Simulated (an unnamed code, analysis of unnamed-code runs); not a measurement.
# Li5SbO5 (C2/m), nudged elastic band: V_O hop (2.8 Å) (q = +2), part 3 of 4

Wanted: path and barrier of a jump of O in Li5SbO5 (C2/m) at charge +2. The case: V_O hop (2.8 Å), in a cell of 44 host atoms with 1 O taken out.

unnamed code; plane-wave PAW DFT, PBEsol; nudged elastic band between two relaxed defect structures at fixed charge in a uniform background.

So far: The starting structure; Relaxation of the start point, charge +2; Relaxation of the end point, charge +2.

### Step 4. Nudged elastic band, charge +2

7 movable images are laid between the ends on a pair-potential path, which keeps atoms from colliding in the first guess. Each image feels the true force across the path and a spring force along it. The highest image is set to climb to the top of the path.

This step: plane-wave PAW DFT, PBEsol; nudged elastic band between two relaxed defect structures at fixed charge in a uniform background.

File qp2.neb/input.yaml:

```yaml
crystal:
  lattice:
    - [-1.88092547, 4.02857628, 5.48682517]
    - [7.79159556, 0.0, 5.48255518]
    - [9.67252104, 4.02857628, -0.00426998]
  atoms:
    - { symbol: Li, position: [0.16588559, 0.49140525, 0.28776476] }
    - { symbol: Li, position: [0.18328211, 0.48227071, 0.81607129] }
    - { symbol: Li, position: [0.68873571, 0.98038927, 0.31064372] }
    - { symbol: Li, position: [0.71163367, 0.9456074, 0.83351362] }
    - { symbol: Li, position: [0.2568688, 0.24778648, 0.25337156] }
    - { symbol: Li, position: [0.2276994, 0.25160296, 0.77185674] }
    - { symbol: Li, position: [0.75714472, 0.7513987, 0.24227962] }
    - { symbol: Li, position: [0.74603989, 0.75860736, 0.74254759] }
    - { symbol: Li, position: [0.08119604, 0.77282153, 0.41475365] }
    - { symbol: Li, position: [0.08721972, 0.76964714, 0.91216413] }
    - { symbol: Li, position: [0.60963175, 0.28113465, 0.38977313] }
    - { symbol: Li, position: [0.58460091, 0.26938126, 0.91820035] }
    - { symbol: Li, position: [0.41213768, 0.72364463, 0.08727188] }
    - { symbol: Li, position: [0.41369624, 0.73697503, 0.58570273] }
    - { symbol: Li, position: [0.91455533, 0.22748507, 0.08480673] }
    - { symbol: Li, position: [0.91213051, 0.22365524, 0.58725505] }
    - { symbol: Li, position: [0.31341299, 0.04828939, 0.1795739] }
    - { symbol: Li, position: [0.29927198, -0.00885361, 0.70011043] }
    - { symbol: Li, position: [0.81762689, 0.52519529, 0.18173951] }
    - { symbol: Li, position: [0.81981114, 0.54192154, 0.68594801] }
    - { symbol: Sb, position: [-0.00217302, -0.00472601, 0.00154026] }
    - { symbol: Sb, position: [0.00215381, 0.00330135, 0.49690272] }
    - { symbol: Sb, position: [0.50247283, 0.50296677, -0.00276378] }
    - { symbol: Sb, position: [0.5079895, 0.52578148, 0.49136632] }
    - { symbol: O, position: [0.34939989, 0.47953287, 0.16544383] }
    - { symbol: O, position: [0.34034095, 0.47263126, 0.65903646] }
    - { symbol: O, position: [0.84088642, 0.98253223, 0.15848353] }
    - { symbol: O, position: [0.83395186, 0.99498695, 0.64998606] }
    - { symbol: O, position: [0.24817271, 0.70553688, 0.27135361] }
    - { symbol: O, position: [0.24523203, 0.75093161, 0.75414436] }
    - { symbol: O, position: [0.75927094, 0.26469514, 0.2401208] }
    - { symbol: O, position: [0.72797999, 0.22567698, 0.75120401] }
    - { symbol: O, position: [0.42300771, 0.26592388, 0.07625946] }
    - { symbol: O, position: [0.92205063, 0.75748364, 0.07732249] }
    - { symbol: O, position: [0.92312291, 0.76581726, 0.57637231] }
    - { symbol: O, position: [0.08814492, 0.23592125, 0.42654383] }
    - { symbol: O, position: [0.07463458, 0.23412854, 0.92476677] }
    - { symbol: O, position: [0.5827985, 0.75338822, 0.41654573] }
    - { symbol: O, position: [0.57284241, 0.75120958, 0.91124673] }
    - { symbol: O, position: [0.1653574, 0.01126557, 0.34355786] }
    - { symbol: O, position: [0.16052507, 0.02028867, 0.83888618] }
    - { symbol: O, position: [0.65460099, 0.51089333, 0.34480222] }
    - { symbol: O, position: [0.65581596, 0.52079955, 0.83402312] }
total_charge: 2
basis:
  ecutwfc: 420
  xc_grid: 2
hamiltonian:
  xc: pbesol
kpoints:
  mp_grid: { grid: [1, 1, 1] }
scf:
  occupations: { method: fixed }
  max_iter: 60
output:
  forces: true
neb:
  images: 7
  f_tol: 0.05
  climbing: true
  initial_path: idpp
  max_iterations: 45
  order_check: false
  final_atoms:
    - { symbol: Li, position: [0.18215275, 0.47590201, 0.31407385] }
    - { symbol: Li, position: [0.16269887, 0.48268566, 0.83676311] }
[... 1 atom line left out ...]
    - { symbol: Li, position: [0.6856412, 0.97367644, 0.8175482] }
[... 1 atom line left out ...]
    - { symbol: Li, position: [0.23943978, 0.23604979, 0.75797941] }
[... 2 atom lines left out ...]
    - { symbol: Li, position: [0.06493186, 0.81063684, 0.38651355] }
[... 2 atom lines left out ...]
    - { symbol: Li, position: [0.61266208, 0.26186369, 0.93506661] }
[... 11 atom lines left out ...]
    - { symbol: Sb, position: [0.51617731, 0.50850482, 0.48315328] }
[... 1 atom line left out ...]
    - { symbol: O, position: [0.4012542, 0.28163207, 0.59389698] }
[... 2 atom lines left out ...]
    - { symbol: O, position: [0.24313652, 0.75179794, 0.26913685] }
[... 2 atom lines left out ...]
    - { symbol: O, position: [0.72683221, 0.25948282, 0.75885536] }
[... 8 atom lines left out ...]
    - { symbol: O, position: [0.15619048, 0.01137016, 0.8424357] }
    - { symbol: O, position: [0.6691011, 0.51906471, 0.33104586] }
    - { symbol: O, position: [0.65852012, 0.52238614, 0.8352328] }
```

On the command line:

```
dft run input.yaml --threads 4 --pin off --max-ram 7536MiB --backend cpu --events-out ev --progress --plain --runs-dir out
```

Numbers of over 12 decimals in the logs are rounded to 6 here.

Log:

```text
[...]
Warning: neb: disabling space-group detection — the band's intermediate images generally break the endpoint symmetry, so no spatial operation reduces the k-mesh or symmetrises the density, except that a semilocal band can use its path's symmetry ahead of [...]
[...]
parallel-image band execution: 4 concurrent image workers
NEB image 0
Crystal: 43 atoms, lattice volume = 427.540 Å³
Basis set: ecut = 420 eV, 8367 PW (Γ), exchange–correlation on 96×128×144 points (8 copies of the dense FFT grid, shifted against one another)
Bands: 159, of which v1, the nominal top of the filled ones, is band 116 counted from 1 (115 counted from 0)
Symmetry: 1 space group operations
k-points: 1
[...]
SCF iter   1: F=—  HF=-40393.875370 eV  |F-HF|=—  |Δ(HF+E_count)|=         —  Δρ=1.36e-2  dr2=1.47e0  ethr=1.77e-3  ⟨swp⟩=4.0  Hψ=518  notcnv=0  defer=41
[...]
SCF iter  11: F=-40393.353901 eV  HF=-40393.353901 eV  |F-HF|=6.40e-8  |Δ(HF+E_count)|=   1.21e-7  Δρ=3.29e-6  dr2=4.54e-8  ethr=4.31e-11  ⟨swp⟩=3.0  Hψ=533  notcnv=0
SCF 1 converged in 11 iterations: F = -40393.353901 eV  dr2 = 4.54e-8
[...]
NSCF: frozen V_eff on 1 k-points
NEB image 8
SCF iter   1: F=—  HF=-40393.503021 eV  |F-HF|=—  |Δ(HF+E_count)|=         —  Δρ=1.36e-2  dr2=1.44e0  ethr=1.77e-3  ⟨swp⟩=4.0  Hψ=518  notcnv=0  defer=41
[...]
SCF iter  11: F=-40392.992775 eV  HF=-40392.992775 eV  |F-HF|=8.39e-8  |Δ(HF+E_count)|=   1.69e-7  Δρ=3.51e-6  dr2=5.99e-8  ethr=4.31e-11  ⟨swp⟩=3.0  Hψ=542  notcnv=0
SCF 2 converged in 11 iterations: F = -40392.992775 eV  dr2 = 5.99e-8
[...]
NEB end point (image 0): max|allowed force component| = 1.174e-2 eV/Å (the criterion of neb.relax_end_points is 1.000e-2)
NEB end point (image 8): max|allowed force component| = 1.673e-2 eV/Å (the criterion of neb.relax_end_points is 1.000e-2)
NEB image 1
SCF iter   1: F=—  HF=-40393.584690 eV  |F-HF|=—  |Δ(HF+E_count)|=         —  Δρ=1.33e-2  dr2=1.36e0  ethr=1.77e-3  ⟨swp⟩=4.0  Hψ=518  notcnv=0  defer=41
[...]
SCF iter  11: F=-40393.103674 eV  HF=-40393.103674 eV  |F-HF|=6.19e-8  |Δ(HF+E_count)|=   4.31e-8  Δρ=3.29e-6  dr2=4.76e-8  ethr=4.31e-11  ⟨swp⟩=3.0  Hψ=528  notcnv=0
SCF 3 converged in 11 iterations: F = -40393.103674 eV  dr2 = 4.76e-8
NEB image 2
SCF iter   1: F=—  HF=-40393.005360 eV  |F-HF|=—  |Δ(HF+E_count)|=         —  Δρ=1.30e-2  dr2=1.26e0  ethr=1.77e-3  ⟨swp⟩=4.0  Hψ=539  notcnv=0  defer=41
[...]
SCF iter  11: F=-40392.559462 eV  HF=-40392.559462 eV  |F-HF|=5.37e-8  |Δ(HF+E_count)|=   7.16e-8  Δρ=2.52e-6  dr2=3.08e-8  ethr=4.31e-11  ⟨swp⟩=3.0  Hψ=521  notcnv=0
SCF 4 converged in 11 iterations: F = -40392.559462 eV  dr2 = 3.08e-8
NEB image 3
SCF iter   1: F=—  HF=-40392.441717 eV  |F-HF|=—  |Δ(HF+E_count)|=         —  Δρ=1.28e-2  dr2=1.18e0  ethr=1.77e-3  ⟨swp⟩=4.0  Hψ=539  notcnv=0  defer=41
[...]
SCF iter  11: F=-40392.020930 eV  HF=-40392.020929 eV  |F-HF|=5.41e-8  |Δ(HF+E_count)|=   5.26e-8  Δρ=2.57e-6  dr2=3.62e-8  ethr=4.31e-11  ⟨swp⟩=3.0  Hψ=478  notcnv=0
SCF 5 converged in 11 iterations: F = -40392.020930 eV  dr2 = 3.62e-8
NEB image 4
SCF iter   1: F=—  HF=-40392.157163 eV  |F-HF|=—  |Δ(HF+E_count)|=         —  Δρ=1.27e-2  dr2=1.13e0  ethr=1.77e-3  ⟨swp⟩=4.0  Hψ=538  notcnv=0  defer=41
[...]
SCF iter  11: F=-40391.751028 eV  HF=-40391.751028 eV  |F-HF|=5.16e-8  |Δ(HF+E_count)|=   5.99e-8  Δρ=2.80e-6  dr2=4.40e-8  ethr=4.31e-11  ⟨swp⟩=3.0  Hψ=526  notcnv=0
SCF 6 converged in 11 iterations: F = -40391.751028 eV  dr2 = 4.40e-8
NEB image 5
SCF iter   1: F=—  HF=-40392.299524 eV  |F-HF|=—  |Δ(HF+E_count)|=         —  Δρ=1.28e-2  dr2=1.15e0  ethr=1.77e-3  ⟨swp⟩=4.0  Hψ=538  notcnv=0  defer=41
[...]
SCF iter  11: F=-40391.889385 eV  HF=-40391.889385 eV  |F-HF|=5.20e-8  |Δ(HF+E_count)|=   9.14e-8  Δρ=2.77e-6  dr2=4.33e-8  ethr=4.31e-11  ⟨swp⟩=3.0  Hψ=526  notcnv=0
SCF 7 converged in 11 iterations: F = -40391.889385 eV  dr2 = 4.33e-8
NEB image 6
SCF iter   1: F=—  HF=-40392.743260 eV  |F-HF|=—  |Δ(HF+E_count)|=         —  Δρ=1.29e-2  dr2=1.21e0  ethr=1.77e-3  ⟨swp⟩=4.0  Hψ=539  notcnv=0  defer=41
[...]
SCF iter  11: F=-40392.313509 eV  HF=-40392.313509 eV  |F-HF|=5.78e-8  |Δ(HF+E_count)|=   1.04e-7  Δρ=2.83e-6  dr2=4.30e-8  ethr=4.31e-11  ⟨swp⟩=3.0  Hψ=546  notcnv=0
SCF 8 converged in 11 iterations: F = -40392.313509 eV  dr2 = 4.30e-8
NEB image 7
SCF iter   1: F=—  HF=-40393.239564 eV  |F-HF|=—  |Δ(HF+E_count)|=         —  Δρ=1.33e-2  dr2=1.31e0  ethr=1.77e-3  ⟨swp⟩=4.0  Hψ=518  notcnv=0  defer=41
[...]
SCF iter  11: F=-40392.775181 eV  HF=-40392.775181 eV  |F-HF|=7.20e-8  |Δ(HF+E_count)|=   7.37e-8  Δρ=3.77e-6  dr2=6.99e-8  ethr=4.31e-11  ⟨swp⟩=3.0  Hψ=526  notcnv=0
SCF 9 converged in 11 iterations: F = -40392.775181 eV  dr2 = 6.99e-8
NEB iter   1: max|band force component| = 2.150e0 eV/Å  barrier→ = 1.6029 eV  barrier← = 1.2417 eV  Δτ_max = 0.1664 Å  (99 SCF iters)
NEB image 1
[...]
iter 1 solved again at ethr=3.68e-5 eV; its pass at ethr=3.10e-3 eV (dr2=8.54e-2 eV) is discarded
[...]
SCF iter   9: F=-40393.206036 eV  HF=-40393.206036 eV  |F-HF|=2.60e-8  |Δ(HF+E_count)|=   3.62e-7  Δρ=3.65e-6  dr2=5.77e-8  ethr=4.31e-11  ⟨swp⟩=4.0  Hψ=469  notcnv=0
SCF 10 converged in 9 iterations: F = -40393.206036 eV  dr2 = 5.77e-8
NEB image 2
[...]
SCF iter  10: F=-40392.855730 eV  HF=-40392.855730 eV  |F-HF|=1.28e-8  |Δ(HF+E_count)|=   7.13e-8  Δρ=3.06e-6  dr2=3.66e-8  ethr=4.31e-11  ⟨swp⟩=4.0  Hψ=437  notcnv=0
SCF 11 converged in 10 iterations: F = -40392.855730 eV  dr2 = 3.66e-8
NEB image 3
[...]
SCF iter  10: F=-40392.466349 eV  HF=-40392.466349 eV  |F-HF|=1.05e-8  |Δ(HF+E_count)|=   7.29e-8  Δρ=3.40e-6  dr2=4.48e-8  ethr=4.31e-11  ⟨swp⟩=4.0  Hψ=451  notcnv=0
SCF 12 converged in 10 iterations: F = -40392.466349 eV  dr2 = 4.48e-8
NEB image 4
[...]
SCF iter  10: F=-40392.252495 eV  HF=-40392.252495 eV  |F-HF|=9.42e-9  |Δ(HF+E_count)|=   6.92e-8  Δρ=3.73e-6  dr2=5.44e-8  ethr=4.31e-11  ⟨swp⟩=4.0  Hψ=451  notcnv=0
SCF 13 converged in 10 iterations: F = -40392.252495 eV  dr2 = 5.44e-8
NEB image 5
[...]
SCF iter  10: F=-40392.324573 eV  HF=-40392.324573 eV  |F-HF|=4.58e-9  |Δ(HF+E_count)|=   6.79e-8  Δρ=3.75e-6  dr2=5.49e-8  ethr=4.31e-11  ⟨swp⟩=4.0  Hψ=451  notcnv=0
SCF 14 converged in 10 iterations: F = -40392.324573 eV  dr2 = 5.49e-8
NEB image 6
[...]
NEB iter  14: max|band force component| = 1.457e-1 eV/Å  barrier→ = 0.6294 eV  barrier← = 0.2683 eV  CI = image 4  Δτ_max = 0.0344 Å  (60 SCF iters)
NEB iter  15: max|band force component| = 8.347e-2 eV/Å  barrier→ = 0.6267 eV  barrier← = 0.2656 eV  CI = image 4  Δτ_max = 0.0109 Å  (51 SCF iters)
NEB image 1
[...]
SCF iter   6: F=-40393.223169 eV  HF=-40393.223169 eV  |F-HF|=8.60e-9  |Δ(HF+E_count)|=   6.04e-9  Δρ=3.22e-6  dr2=3.41e-8  ethr=4.31e-11  ⟨swp⟩=4.0  Hψ=463  notcnv=0
SCF 108 converged in 6 iterations: F = -40393.223169 eV  dr2 = 3.41e-8
NEB image 2
[...]
SCF iter   6: F=-40392.924818 eV  HF=-40392.924818 eV  |F-HF|=1.39e-8  |Δ(HF+E_count)|=   5.27e-8  Δρ=4.65e-6  dr2=7.53e-8  ethr=4.31e-11  ⟨swp⟩=5.0  Hψ=487  notcnv=0
SCF 109 converged in 6 iterations: F = -40392.924818 eV  dr2 = 7.53e-8
NEB image 3
[...]
SCF iter   7: F=-40392.760671 eV  HF=-40392.760671 eV  |F-HF|=3.48e-8  |Δ(HF+E_count)|=   1.43e-7  Δρ=4.53e-6  dr2=8.33e-8  ethr=4.31e-11  ⟨swp⟩=4.0  Hψ=468  notcnv=0
SCF 110 converged in 7 iterations: F = -40392.760671 eV  dr2 = 8.33e-8
NEB image 4
[...]
SCF iter   6: F=-40392.727846 eV  HF=-40392.727846 eV  |F-HF|=5.72e-8  |Δ(HF+E_count)|=   9.78e-8  Δρ=5.57e-6  dr2=9.89e-8  ethr=4.31e-11  ⟨swp⟩=3.0  Hψ=549  notcnv=0
SCF 111 converged in 6 iterations: F = -40392.727846 eV  dr2 = 9.89e-8
NEB image 5
[...]
SCF iter   6: F=-40392.787089 eV  HF=-40392.787088 eV  |F-HF|=2.53e-8  |Δ(HF+E_count)|=   2.09e-8  Δρ=3.70e-6  dr2=4.69e-8  ethr=4.31e-11  ⟨swp⟩=3.0  Hψ=522  notcnv=0
SCF 112 converged in 6 iterations: F = -40392.787089 eV  dr2 = 4.69e-8
NEB image 6
[...]
SCF iter   7: F=-40392.915907 eV  HF=-40392.915907 eV  |F-HF|=6.87e-9  |Δ(HF+E_count)|=   1.13e-7  Δρ=2.80e-6  dr2=2.99e-8  ethr=4.31e-11  ⟨swp⟩=4.0  Hψ=437  notcnv=0
SCF 113 converged in 7 iterations: F = -40392.915907 eV  dr2 = 2.99e-8
NEB image 7
[...]
SCF iter   6: F=-40392.988032 eV  HF=-40392.988032 eV  |F-HF|=2.33e-8  |Δ(HF+E_count)|=   4.07e-9  Δρ=2.84e-6  dr2=3.05e-8  ethr=4.31e-11  ⟨swp⟩=3.0  Hψ=521  notcnv=0
SCF 114 converged in 6 iterations: F = -40392.988032 eV  dr2 = 3.05e-8
NEB image 1
[...]
NEB image 2
[...]
NEB image 3
[...]
NEB image 5
[...]
NEB image 6
[...]
NEB image 7
[...]
NEB image 4
[...]
the band table was solved once a step of the walk had ended and its energy, with any forces and stress, was formed, with the checks that follow a solve (783 applications of the Hamiltonian). They found nothing against the state; [...]
NEB iter  16: max|band force component| = 3.311e-2 eV/Å  barrier→ = 0.6261 eV  barrier← = 0.2649 eV  CI = image 4  Δτ_max = 0.0000 Å  (44 SCF iters)
SCF converged after 6 iterations
Free energy (F): -40392.727846 eV
[...]
Internal energy: -40392.727846 eV  (E = F + TS)
E sigma→0 (E₀):  -40392.727846 eV
Fermi energy:    4.773075 eV
[...]
--- Forces (eV/Å), atoms counted from 1 ---
  atom   1  Li     0.00793103     0.00021895     0.00577756
  atom   2  Li    -0.00075261    -0.00129087    -0.00261107
  [... 1 atom left out ...]
  atom   4  Li     0.00476999    -0.00261043     0.00303213
  [... 1 atom left out ...]
  atom   6  Li    -0.00526963     0.00086992     0.00758289
  [... 2 atoms left out ...]
  atom   9  Li    -0.00362186    -0.00204369    -0.00037063
  [... 2 atoms left out ...]
  atom  12  Li    -0.00398924     0.00287396     0.00116631
  [... 11 atoms left out ...]
  atom  24  Sb    -0.00272412     0.02046644    -0.00802679
  [... 1 atom left out ...]
  atom  26  O     -0.00332327     0.00088748    -0.01122483
  [... 2 atoms left out ...]
  atom  29  O     -0.00041173    -0.00962899    -0.00729856
  [... 2 atoms left out ...]
  atom  32  O     -0.00326163    -0.00167648     0.01887896
  [... 9 atoms left out ...]
  atom  42  O      0.00263354    -0.00579250     0.00149419
  [... 1 atom left out ...]
  max |Σ_I F_I| component: 9.71e-5 eV/Å
--- Band table (eV) ---
[...]
this run last wrote the band of iteration 16 to <dir>
--- NEB band (9 images, 16 band iterations, 988 SCF iterations) ---
  forward barrier  = 0.626055 eV
  backward barrier = 0.264929 eV
  climbing image's point = of an order that was not read
  energies are F+E_penalty+E_count in eV, relative to image 0
  image     s (Å)  Δ vs image 0  max|band force component| (eV/Å)
      0    0.0000      0.000000                                 —
      1    0.5964      0.130732                          4.979e-3
      2    1.1928      0.429083                          1.606e-2
      3    1.7891      0.593230                          3.311e-2
  *   4    2.3854      0.626055                          2.074e-2
      5    2.8151      0.566813                          1.684e-2
      6    3.2448      0.437994                          1.210e-2
      7    3.6746      0.365869                          6.689e-3
      8    4.1044      0.361127                                 —
  climbing-image geometry (image 4):
  cell:  # Å, volume = 427.5399 Å³
    - [-1.88092547, 4.02857628, 5.48682517]
    - [7.79159556, 0.0, 5.48255518]
    - [9.67252104, 4.02857628, -0.00426998]
  atoms:
    - { symbol: Li, position: [0.163812, 0.499139, 0.291301] }
    - { symbol: Li, position: [0.160502, 0.478177, 0.841253] }
    - { symbol: Li, position: [0.682483, 0.978004, 0.310233] }
    - { symbol: Li, position: [0.680240, 0.969193, 0.823542] }
    - { symbol: Li, position: [0.248563, 0.252256, 0.257366] }
    - { symbol: Li, position: [0.213630, 0.250535, 0.757726] }
    - { symbol: Li, position: [0.753399, 0.765075, 0.221296] }
    - { symbol: Li, position: [0.740581, 0.759817, 0.745732] }
    - { symbol: Li, position: [0.061752, 0.803941, 0.388015] }
    - { symbol: Li, position: [0.080460, 0.777775, 0.911198] }
    - { symbol: Li, position: [0.606957, 0.284065, 0.386226] }
    - { symbol: Li, position: [0.587505, 0.257883, 0.927475] }
    - { symbol: Li, position: [0.420058, 0.727211, 0.075828] }
    - { symbol: Li, position: [0.420929, 0.767172, 0.571353] }
    - { symbol: Li, position: [0.909231, 0.234243, 0.081450] }
    - { symbol: Li, position: [0.923396, 0.228542, 0.584718] }
    - { symbol: Li, position: [0.313071, 0.040668, 0.185358] }
    - { symbol: Li, position: [0.304721, 0.001048, 0.699052] }
    - { symbol: Li, position: [0.818496, 0.530526, 0.172990] }
    - { symbol: Li, position: [0.817269, 0.531072, 0.683103] }
    - { symbol: Sb, position: [0.005372, 0.002850, -0.000959] }
    - { symbol: Sb, position: [-0.002074, 0.003739, 0.498915] }
    - { symbol: Sb, position: [0.497998, 0.502304, -0.003378] }
    - { symbol: Sb, position: [0.524691, 0.510229, 0.491314] }
    - { symbol: O, position: [0.348319, 0.477758, 0.167839] }
    - { symbol: O, position: [0.453199, 0.254992, 0.707803] }
    - { symbol: O, position: [0.832082, 0.998255, 0.146334] }
    - { symbol: O, position: [0.826476, 1.002657, 0.646370] }
    - { symbol: O, position: [0.232610, 0.699485, 0.299605] }
    - { symbol: O, position: [0.237192, 0.748365, 0.758160] }
    - { symbol: O, position: [0.758219, 0.261625, 0.237864] }
    - { symbol: O, position: [0.807652, 0.306941, 0.704383] }
    - { symbol: O, position: [0.418932, 0.267177, 0.073249] }
    - { symbol: O, position: [0.911059, 0.777990, 0.064764] }
    - { symbol: O, position: [0.925385, 0.760904, 0.577648] }
    - { symbol: O, position: [0.085698, 0.238715, 0.425646] }
    - { symbol: O, position: [0.101279, 0.221697, 0.941790] }
    - { symbol: O, position: [0.554641, 0.757610, 0.416277] }
    - { symbol: O, position: [0.576053, 0.746226, 0.909400] }
    - { symbol: O, position: [0.163618, 0.011560, 0.347736] }
    - { symbol: O, position: [0.174995, -0.006781, 0.858977] }
    - { symbol: O, position: [0.651087, 0.526433, 0.322875] }
    - { symbol: O, position: [0.646250, 0.523636, 0.827980] }
```

Run time: 3.8 min. Hardware: 4 threads of Intel Xeon Platinum 8488C (Sapphire Rapids), shared host; peak memory 1.7 GiB; 12 min of CPU time.

Images along the path:

```tsv
image	path (Å)	energy (eV)	O26: x, y, z (Å)
0	0.000	0.0000	9.417, 4.026, 4.456
1	0.596	0.1307	9.272, 4.214, 4.363
2	1.193	0.4291	8.946, 4.458, 4.203
3	1.789	0.5932	8.507, 4.679, 4.036
4	2.385	0.6261	7.981, 4.677, 3.882
5	2.815	0.5668	7.673, 4.517, 3.800
6	3.245	0.4380	7.422, 4.348, 3.746
7	3.675	0.3659	7.238, 4.176, 3.735
8	4.104	0.3611	7.184, 4.009, 3.743
```

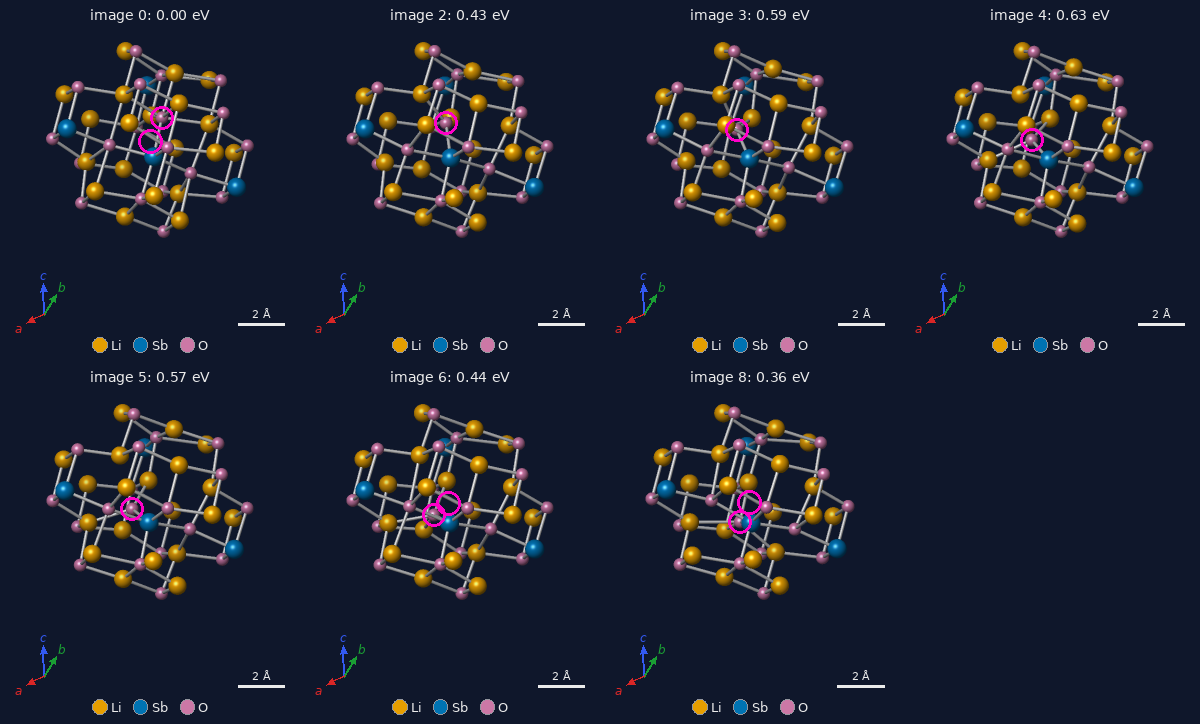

Images along the path; O26 is ringed. A ring with no atom in it marks the middle of the ideal hop.

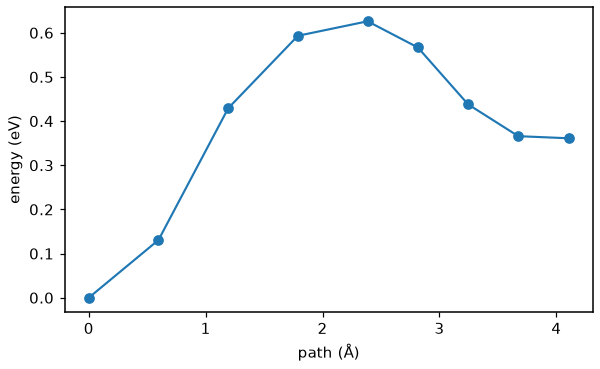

Energy along the path.

Read from the output:

* free energy: -40392.7278 eV
* barrier forward: 0.6261 eV
* barrier backward: 0.2649 eV
* end less start: 0.3611 eV
* hop length: 2.344 Å

(Continued in part 4 of 4.)

[Logs are printed without paths, hosts, clocks, repeated set-up lines and the standing remarks that a program may print on its own settings, such as how far it seeks lower states.]

[Hosts, paths, dates, database ids (printed as entryN), source tags and the programs' standing remarks are cut or masked in the printed files.]
